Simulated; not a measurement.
## Single-point calculation, with input and output: Ni2H

- system: Ni2H (P-3m1, 3 atoms in the cell)
- method: DFT, LDA, PAW with the program's default frozen-core files, scalar-relativistic, spin-polarised

The structure derives from an entry of the Crystallography Open Database. It belongs to a series of runs on one base structure; here: collinear moments, PAW files. Figures and captions count atoms from 1; the log counts them from 0 in places.

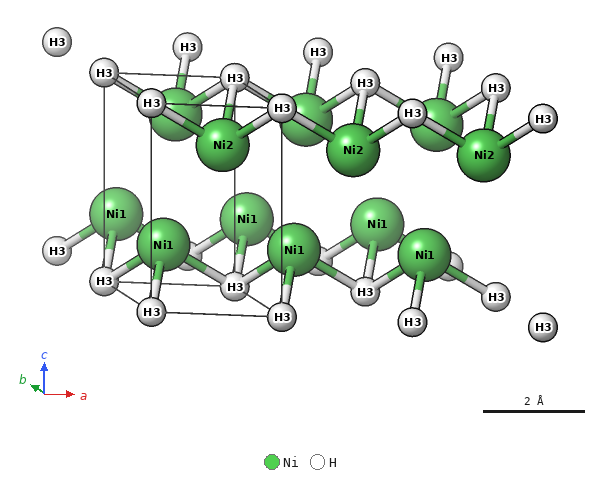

The structure as given in the input (ball-and-stick view of the cell of the calculation, repeated 3 × 2 × 1, seen slightly off an axis; atoms are numbered from 1 in the order of the input). An atom can appear more than once, as a periodic image. Near neighbours in the periodic cell (some may lie outside the picture): Ni has 3 H at 1.83 Å; H has 6 Ni at 1.83 Å.

**Input file**
```yaml
crystal:
  lattice:
    - [2.643, 0.0, 0.0]
    - [-1.3215, 2.2889051422, 0.0]
    - [0.0, 0.0, 4.308]
  atoms:
    - { symbol: Ni, position: [0.3333333333, 0.6666666667, 0.233], spin: 1.5 }
    - { symbol: Ni, position: [0.6666666667, 0.3333333333, 0.767], spin: 1.5 }
    - { symbol: H, position: [0.0, 0.0, 0.0] }
magnetization:
  spin_polarized: true
kpoints:
  mp_grid: { grid: [13, 13, 7] }
scf:
  occupations: { method: fermi_dirac, width: 0.05 }
  lower_state_search: "off"
hamiltonian:
  xc: lda
  pseudopotentials: { kind: paw }
output:
  forces: true
  stress: true
  eigenvalues: true
  write_density: true
  write_potential: true
  elf: true
  volumetric_format: npy
```

Command:
```bash
dft run input.yaml --threads 2 --pin off --max-ram 4096MiB --backend cpu --events-out ev --progress --plain --runs-dir out
```

**Output**
```
Engine: dft, aarch64-unknown-linux-gnu
Pseudopotentials: kind: paw
Pseudopotential: Ni, paw, valence charge 18, recommended cutoff 420 eV (normal), Ni.paw
Pseudopotential: H, paw, valence charge 1, recommended cutoff 420 eV (normal), H.paw
Functional definition: SPW92
  exchange = slater_x
  correlation = pw_c
Crystal: 3 atoms, lattice volume = 26.062 Å³
Basis set: ecut = 420 eV, 537 PW (Γ)
Bands: 24, of which v1, the nominal top of the filled ones, is band 19 counted from 1 (18 counted from 0)
Symmetry: 12 space group operations
Space group: P-3m1 (ITA 164), of the structure as read, at distance tolerance 3.0e-5 Å
Magnetic group: BNS 164.85 (UNI 1315), of the structure as read, at distance tolerance 3.0e-5 Å
k-points: 126 of 1183
Non-local potential: Ni, projectors of the file, l = 0: 3, l = 1: 2, l = 2: 3, l = 3: 1
Non-local potential: H, projectors of the file, l = 0: 2, l = 1: 1
PAW form: soft (Blöchl's): semilocal exchange-correlation on the pseudo side does not see the compensation charge
PAW frozen core: Ni, regenerated for the run's functional, and the local potential with it (the file was generated under x = pbe(κ = 0.804, μ = 0.2195149727645171), c = pbe(β = 0.06672455060314922))
PAW one-centre angular grid: Ni, 590 points (default); XC on 64 Gauss nodes
PAW one-centre angular grid: H, 110 points (default); XC on 64 Gauss nodes
Initial density: superposition of atomic densities (chi_scale 0.1, normalization cell)
Starting moments: Σ|m| = 3 μB on 2 of 3 sites
Initial wavefunctions: pseudopotential atomic-orbital guess
Functional: x = slater, c = lda
iter 1 solved again at ethr=1.58e-3 eV; its pass at ethr=3.10e-3 eV (dr2=5.83e-1 eV) is discarded
SCF iter   1: F=—  HF=-11561.835708 eV  |F-HF|=—  |Δ(HF+E_count)|=         —  Δρ=1.09e-1 (↑6.62e-2 ↓1.09e-1)  dr2=5.85e-1  dr2_m=1.79e0  M=1.316 μB ∫|m|=1.447 μB  β_m=0.30  ethr=1.58e-3  ⟨swp⟩=1.0  Hψ=30156  notcnv=0
preconditioner: auto → none  [metal: Δε(μ)=0.000 eV  Ē_g=9.948 eV  σ=0.050 eV  W_gap=0.00  n_scr=8 (ndim 8)  ℏωp=33.3 eV  f_vac=0.000  D(μ)=5.68/eV (n_scr^D=110)  sad-step TF]
SCF iter   2: F=—  HF=-11561.940912 eV  |F-HF|=—  |Δ(HF+E_count)|=   1.05e-1  Δρ=7.74e-2 (↑6.03e-2 ↓7.74e-2)  dr2=2.35e-1  dr2_m=1.11e0  M=1.213 μB ∫|m|=1.352 μB  β_m=0.30  ethr=1.58e-3  ⟨swp⟩=2.0  Hψ=7270  notcnv=0
SCF iter   3: F=—  HF=-11561.972122 eV  |F-HF|=—  |Δ(HF+E_count)|=   3.12e-2  Δρ=6.25e-2 (↑5.11e-2 ↓6.25e-2)  dr2=3.70e-2  dr2_m=7.69e-1  M=1.094 μB ∫|m|=1.239 μB  β_m=0.30  ethr=6.34e-4  ⟨swp⟩=2.5  Hψ=9766  notcnv=0
SCF iter   4: F=—  HF=-11562.016137 eV  |F-HF|=—  |Δ(HF+E_count)|=   4.40e-2  Δρ=4.76e-2 (↑4.45e-2 ↓4.76e-2)  dr2=5.37e-3  dr2_m=5.06e-1  M=1.015 μB ∫|m|=1.159 μB  β_m=0.30  ethr=9.99e-5  ⟨swp⟩=2.0  Hψ=8849  notcnv=0  defer=112
SCF iter   5: F=—  HF=-11562.045078 eV  |F-HF|=—  |Δ(HF+E_count)|=   2.89e-2  Δρ=3.84e-2 (↑3.84e-2 ↓3.56e-2)  dr2=1.08e-3  dr2_m=3.27e-1  M=0.957 μB ∫|m|=1.097 μB  β_m=0.30  ethr=1.45e-5  ⟨swp⟩=2.1  Hψ=9712  notcnv=0  defer=113
SCF iter   6: F=—  HF=-11562.067392 eV  |F-HF|=—  |Δ(HF+E_count)|=   2.23e-2  Δρ=3.09e-2 (↑3.09e-2 ↓3.03e-2)  dr2=7.45e-5  dr2_m=2.24e-1  M=0.899 μB ∫|m|=1.034 μB  β_m=0.30  ethr=2.91e-6  ⟨swp⟩=2.2  Hψ=9724  notcnv=0  defer=113
SCF iter   7: F=—  HF=-11562.081657 eV  |F-HF|=—  |Δ(HF+E_count)|=   1.43e-2  Δρ=2.59e-2 (↑2.59e-2 ↓2.51e-2)  dr2=1.13e-4  dr2_m=1.55e-1  M=0.851 μB ∫|m|=0.980 μB  β_m=0.30  ethr=2.01e-7  ⟨swp⟩=2.1  Hψ=10874  notcnv=0  defer=113
SCF iter   8: F=—  HF=-11562.091072 eV  |F-HF|=—  |Δ(HF+E_count)|=   9.42e-3  Δρ=2.20e-2 (↑2.16e-2 ↓2.20e-2)  dr2=4.54e-5  dr2_m=1.14e-1  M=0.803 μB ∫|m|=0.926 μB  β_m=0.30  ethr=2.01e-7  ⟨swp⟩=2.0  Hψ=10535  notcnv=0  defer=113
Mixer restart at iter 8: flushing history
spin-set hold released at iteration 8 (site moments contracting): the magnetisation degrees of freedom join the quasi-Newton model from the next iteration; the mixer history was flushed
SCF iter   9: F=—  HF=-11562.097791 eV  |F-HF|=—  |Δ(HF+E_count)|=   6.72e-3  Δρ=1.89e-2 (↑1.87e-2 ↓1.89e-2)  dr2=2.26e-5  dr2_m=8.45e-2  M=0.762 μB ∫|m|=0.879 μB  β_m=0.35  ethr=1.23e-7  ⟨swp⟩=2.0  Hψ=10462  notcnv=0  defer=113
SCF iter  10: F=—  HF=-11562.113323 eV  |F-HF|=—  |Δ(HF+E_count)|=   1.55e-2  Δρ=1.19e-2 (↑9.57e-3 ↓1.19e-2)  dr2=9.55e-4  dr2_m=2.76e-2  M=0.600 μB ∫|m|=0.692 μB  β_m=0.58  ethr=6.10e-8  ⟨swp⟩=3.4  Hψ=15058  notcnv=0  defer=115
SCF iter  11: F=—  HF=-11562.121782 eV  |F-HF|=—  |Δ(HF+E_count)|=   8.46e-3  Δρ=5.53e-3 (↑5.53e-3 ↓1.51e-3)  dr2=2.83e-3  dr2_m=2.77e-3  M=0.402 μB ∫|m|=0.466 μB  β_m=0.53  ethr=6.10e-8  ⟨swp⟩=2.8  Hψ=14520  notcnv=0  defer=122
SCF iter  12: F=—  HF=-11562.122153 eV  |F-HF|=—  |Δ(HF+E_count)|=   3.71e-4  Δρ=1.98e-3 (↑1.29e-3 ↓1.98e-3)  dr2=7.51e-5  dr2_m=6.16e-4  M=0.345 μB ∫|m|=0.397 μB  β_m=0.76  ethr=6.10e-8  ⟨swp⟩=2.6  Hψ=12884  notcnv=0  defer=122
SCF iter  13: F=—  HF=-11562.122462 eV  |F-HF|=—  |Δ(HF+E_count)|=   3.09e-4  Δρ=1.18e-3 (↑5.90e-4 ↓1.18e-3)  dr2=7.20e-5  dr2_m=1.53e-4  M=0.280 μB ∫|m|=0.314 μB  β_m=0.73  ethr=6.10e-8  ⟨swp⟩=2.7  Hψ=11891  notcnv=0  defer=122
SCF iter  14: F=—  HF=-11562.122488 eV  |F-HF|=—  |Δ(HF+E_count)|=   2.62e-5  Δρ=3.28e-4 (↑2.10e-4 ↓3.28e-4)  dr2=4.13e-6  dr2_m=1.63e-5  M=0.295 μB ∫|m|=0.331 μB  β_m=0.73  ethr=6.10e-8  ⟨swp⟩=2.1  Hψ=9719  notcnv=0  defer=122
SCF iter  15: F=—  HF=-11562.122493 eV  |F-HF|=—  |Δ(HF+E_count)|=   5.72e-6  Δρ=7.92e-5 (↑7.92e-5 ↓4.52e-5)  dr2=1.34e-6  dr2_m=7.47e-7  M=0.301 μB ∫|m|=0.338 μB  β_m=0.60  ethr=1.12e-8  ⟨swp⟩=2.0  Hψ=9061  notcnv=0  defer=122
SCF iter  16: F=—  HF=-11562.122493 eV  |F-HF|=—  |Δ(HF+E_count)|=   1.43e-7  Δρ=4.45e-5 (↑4.45e-5 ↓2.17e-5)  dr2=9.95e-8  dr2_m=2.28e-7  M=0.302 μB ∫|m|=0.338 μB  β_m=0.74  ethr=2.70e-10  ⟨swp⟩=8.7  Hψ=41125  notcnv=0
iter 17 did not close the SCF: its close was put off for a magnetic moment that had not settled (scf_convergence_deferred on its scf_iter line)
SCF iter  17: F=-11562.122493 eV  HF=-11562.122493 eV  |F-HF|=5.60e-9  |Δ(HF+E_count)|=   7.66e-8  Δρ=1.64e-5 (↑1.41e-5 ↓1.64e-5)  dr2=1.31e-8  dr2_m=5.28e-8  M=0.302 μB ∫|m|=0.339 μB  β_m=0.87  ethr=2.69e-10  ⟨swp⟩=7.3  Hψ=35935  notcnv=0
iter 18 did not close the SCF: its close was put off for a magnetic moment that had not settled (scf_convergence_deferred on its scf_iter line)
SCF iter  18: F=-11562.122493 eV  HF=-11562.122493 eV  |F-HF|=5.48e-10  |Δ(HF+E_count)|=   2.31e-8  Δρ=4.09e-6 (↑4.09e-6 ↓2.56e-6)  dr2=2.79e-10  dr2_m=2.52e-9  M=0.303 μB ∫|m|=0.339 μB  β_m=0.93  ethr=3.54e-11  ⟨swp⟩=5.4  Hψ=33736  notcnv=0
SCF iter  19: F=-11562.122493 eV  HF=-11562.122493 eV  |F-HF|=1.82e-11  |Δ(HF+E_count)|=   1.26e-9  Δρ=3.00e-7 (↑3.00e-7 ↓2.28e-7)  dr2=2.24e-11  dr2_m=6.05e-12  M=0.303 μB ∫|m|=0.340 μB  ethr=1.00e-12  ⟨swp⟩=4.9  Hψ=30987  notcnv=0
SCF 1 converged in 19 iterations: F = -11562.122493 eV  dr2 = 2.24e-11
  greatest PAW one-centre occupation: 1.002 electrons in one spin orbital (limit 2), on the Ni atom at site 1 (counted from 0), in its partial waves of l = 1
```

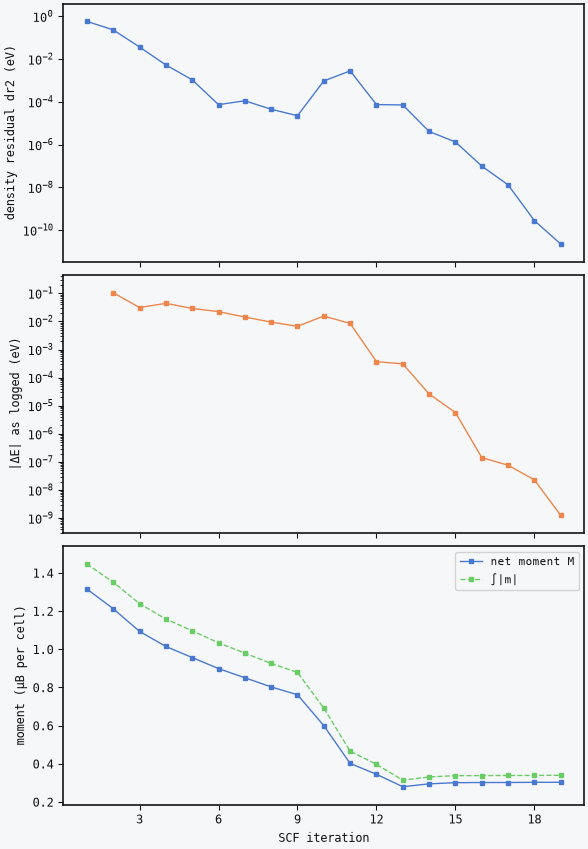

Convergence of the self-consistent field: density residual dr2, size of the energy change and magnetic moment against the SCF iteration. The residual falls unevenly and jumps up by a factor of two or more 2 times on the way down. The net moment goes from 1.3 to 0.3 μB per cell.

```
SCF converged after 19 iterations
Magnetization: 0.3028 μB (18.6514 up, 18.3486 down)
Absolute magnetization: 0.3398 μB (∫|ρ↑−ρ↓|, with the PAW one-centre terms)
Spin contamination: 0.0008 ħ² per cell (⟨S²⟩ above its minimum at these occupations)
Per-site moments (μB) at R_I (Å): [(0.1530310456441393, 0.7534225457473244), (0.1530310456441394, 0.7534225457473244), (-0.0033851254449376875, 0.7534225457473244)]
Free energy (F): -11562.122493 eV
Harris-Foulkes:  -11562.122493 eV  (|F-HF|=1.82e-11)
Internal energy: -11562.086142 eV  (E = F + TS)
E sigma→0 (E₀):  -11562.104318 eV
Entropy (-TS):   -0.036352 eV (-12.117 meV/atom)
Fermi energy:    14.780366 eV
--- Per-component energies (eV) ---
  E_band       = -661.432519
  E_kinetic    = 579.404140
  E_local      = -7459.970318  (includes V_loc(G=0)·N_el)
  E_nonlocal   = 1285.983732
  E_hartree    = 3112.643447
  E_xc         = -176.563348
  E_vxc        = -228.637892  (∫ρ·V_xc dr)
  E_paw        = -3133.031107  (= ΣΔE_a)
  E_vpaw       = -1063.498189  (= ΣTr[D̂ρ^β])
  E_aug_tail   = -0.000411  (compensation charges beyond the density's cutoff)
  E_ewald      = -5771.420518
  E_core_change = 0.868241  (= ΣΔE_core)
  E_smearing   = -0.036352  (= −TS)
  E_closure    = -0.000000  (closes the sum)
  Σ components = -11562.122493   (vs F -11562.122493, Δ=0.00e0)
--- Forces (eV/Å), atoms counted from 1 ---
  atom   1  Ni     0.00000000    -0.00000000     0.91726532
  atom   2  Ni    -0.00000000     0.00000000    -0.91726532
  atom   3  H     -0.00000000     0.00000000     0.00000000
  max |Σ_I F_I| component: 1.62e-17 eV/Å
--- Stress (GPa, compression-positive) ---
      -23.596643       0.000000       0.000000
        0.000000     -23.596643      -0.000000
        0.000000      -0.000000     -21.949329
  P = ⅓ Tr σ = -23.0475 GPa (-230.475 kbar)
--- Band table (eV; the first three rows and the last of 252) ---
  k-point 0 ↑: bands = ["-87.2885", "-87.2692", "-48.1682", "-48.0791", "-48.0791", "-48.0574", "-48.0574", "-48.0347", "4.0965", "10.6097", "12.6324", "12.9665", "12.9665", "13.1825", "13.2339", "13.2339", "13.6493", "13.6493", "14.4258", "14.4258", "18.9989", "28.4100", "35.4532", "35.4532"]
  k-point 1 ↑: bands = ["-87.2879", "-87.2698", "-48.1632", "-48.0784", "-48.0784", "-48.0581", "-48.0581", "-48.0399", "4.2003", "10.2976", "12.5694", "12.9393", "12.9393", "13.1201", "13.2041", "13.2041", "13.7158", "13.7158", "14.4202", "14.4202", "19.7410", "28.3452", "35.0764", "35.4791"]
  k-point 2 ↑: bands = ["-87.2864", "-87.2713", "-48.1498", "-48.0767", "-48.0767", "-48.0598", "-48.0598", "-48.0533", "4.4641", "9.5748", "12.5365", "12.9022", "12.9022", "13.0037", "13.1237", "13.1237", "13.8710", "13.8710", "14.3907", "14.3907", "21.5095", "28.1129", "32.2187", "35.5552"]
  k-point 125 ↓: bands = ["-87.0780", "-87.0768", "-47.9754", "-47.9728", "-47.9599", "-47.9365", "-47.8805", "-47.8759", "8.1532", "11.8743", "11.9405", "12.6162", "12.8522", "12.9456", "13.5642", "13.8862", "14.5898", "14.6487", "17.0527", "18.7867", "19.1633", "21.1023", "22.1624", "22.4675"]
```

**File v_z.tsv**
```
# z_ang	v_es[eV]	v_tot_up[eV]	v_tot_dn[eV]
# format = dft-planar-average/11
# xc	lda
# density_cutoff_ev	1680
# datasets	Ni=:simpson_from_first_knot:soft:shift=-2658411	H=:simpson_from_first_knot:soft
# lattice	2.643000000	0.000000000	0.000000000
# lattice	-1.321500000	2.288905142	0.000000000
# lattice	0.000000000	0.000000000	4.308000000
# sites	3
# site	28	0.000000000	1.525936761	1.003764000
# site	28	1.321500000	0.762968381	3.304236000
# site	1	0.000000000	0.000000000	0.000000000
0.000000	1.033391e1	-1.586131e0	-1.599414e0
0.143600	1.020578e1	-1.810725e0	-1.820623e0
0.287200	9.180832e0	-3.116208e0	-3.118146e0
0.430800	6.658297e0	-6.069465e0	-6.063375e0
0.574400	3.083348e0	-1.015230e1	-1.014124e1
0.718000	-1.828932e-1	-1.390109e1	-1.388821e1
0.861600	-2.378168e0	-1.643352e1	-1.642028e1
1.005200	-3.064589e0	-1.718933e1	-1.717600e1
1.148800	-2.066355e0	-1.592603e1	-1.591238e1
1.292400	5.133698e-1	-1.277260e1	-1.275835e1
1.436000	4.305604e0	-8.183129e0	-8.169308e0
1.579600	8.655078e0	-2.920247e0	-2.910356e0
1.723200	1.268298e1	1.999520e0	2.000883e0
1.866800	1.552813e1	5.568862e0	5.559272e0
2.010400	1.688052e1	7.378093e0	7.359485e0
2.154000	1.722764e1	7.878455e0	7.856423e0
2.297600	1.688052e1	7.378093e0	7.359485e0
2.441200	1.552813e1	5.568862e0	5.559272e0
2.584800	1.268298e1	1.999520e0	2.000883e0
2.728400	8.655078e0	-2.920247e0	-2.910356e0
2.872000	4.305604e0	-8.183129e0	-8.169308e0
3.015600	5.133698e-1	-1.277260e1	-1.275835e1
3.159200	-2.066355e0	-1.592603e1	-1.591238e1
3.302800	-3.064589e0	-1.718933e1	-1.717600e1
3.446400	-2.378168e0	-1.643352e1	-1.642028e1
3.590000	-1.828932e-1	-1.390109e1	-1.388821e1
3.733600	3.083348e0	-1.015230e1	-1.014124e1
3.877200	6.658297e0	-6.069465e0	-6.063375e0
4.020800	9.180832e0	-3.116208e0	-3.118146e0
4.164400	1.020578e1	-1.810725e0	-1.820623e0
```

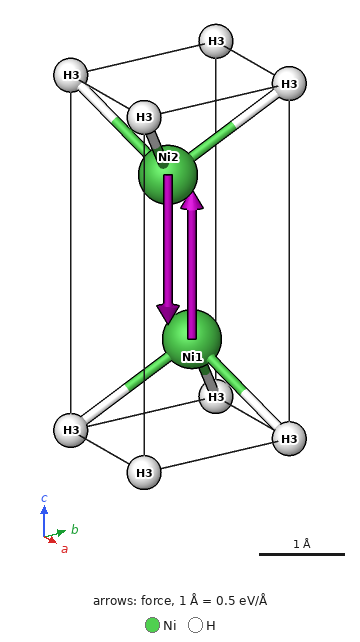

Forces on the atoms as pink arrows (ball-and-stick view of the cell of the calculation, seen slightly off an axis; atoms are numbered from 1 in the order of the input). The largest act on Ni1, Ni2 (0.92 eV/Å). The geometry is not a stationary point of this energy.

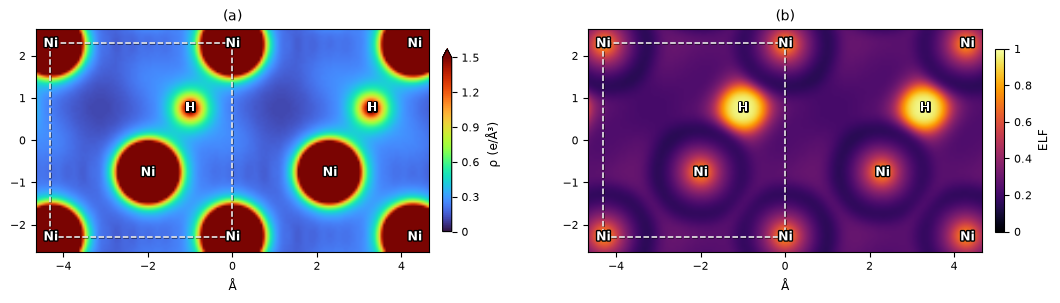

(a) valence charge density (pseudo); (b) electron localisation function on the (110) plane of the conventional cell. Atoms in the plane: Ni and H. Ni–H (1.83 Å): ρ is about 0.61 e/Å³ halfway, with its minimum of 0.43 e/Å³ about 1.1 Å from Ni; the ELF climbs to about 0.95 towards the hydrogen, as it does in any bond to H. Away from the nuclei the density in this plane falls to 0.11 e/Å³ at its lowest. The strong features right at Ni lie inside the PAW spheres (semicore, d or f shells) and say nothing about bonding. In a PAW calculation such maps are meaningful between the atoms, not at the nuclei.

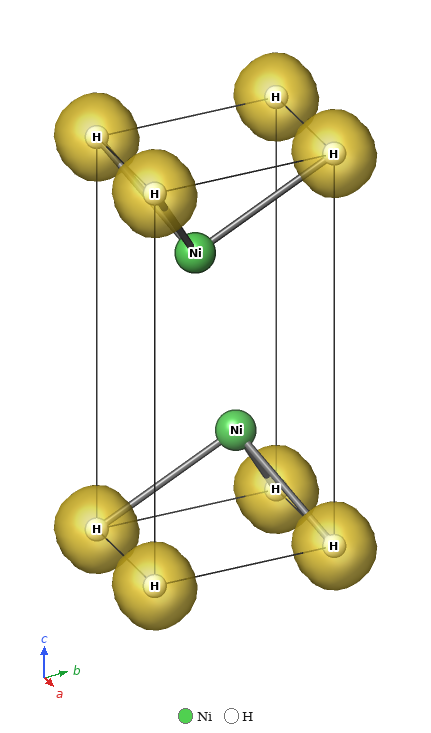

Isosurface of the ELF at 0.75 (yellow), seen slightly off an axis. Only the valence region is drawn (cores and ρ < 0.01 e/Å³ removed). Sticks mark near contacts. The outline is the cell set on symmetry axes. Values along the shortest contacts: Ni–H (1.83 Å): the ELF climbs to about 0.95 towards the hydrogen.

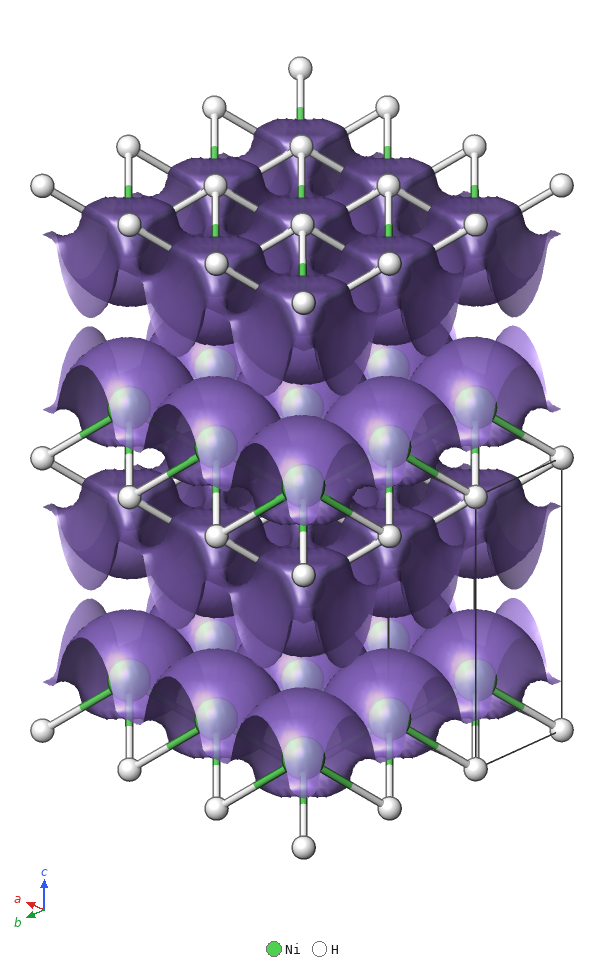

Isosurface of the valence electron density at 0.3 e/Å³ (purple), seen at an oblique angle. Sticks mark near contacts. The outline is the cell set on symmetry axes. At this value the density is joined into sheets; it holds about 95 % of the electrons treated as valence (semicore included). On the grid the lowest density along these lines, outside the cores, is 0.43 e/Å³ (Ni–H, 1.83 Å).

**Summary**

- outcome: converged
- space group (tolerance 0.01 Å): P-3m1 (164)
- electrons treated: 37
- free energy: −11562.1225 eV
- Fermi energy: 14.780 eV
- net moment of the cell: 0.30 μB
- integrated absolute moment: 0.34 μB
- pressure: −23.05 GPa
- largest force (length of the vector): 0.917 eV/Å
- hardware: 2 threads of Arm Neoverse V2, 24 GiB of memory available, shared host
- wall time: 9.9 s (CPU time 19 s)
- peak memory: 0.38 GiB

**Remarks**

The cell is under a tension of 23 GPa at this level, so it is not at its equilibrium volume.
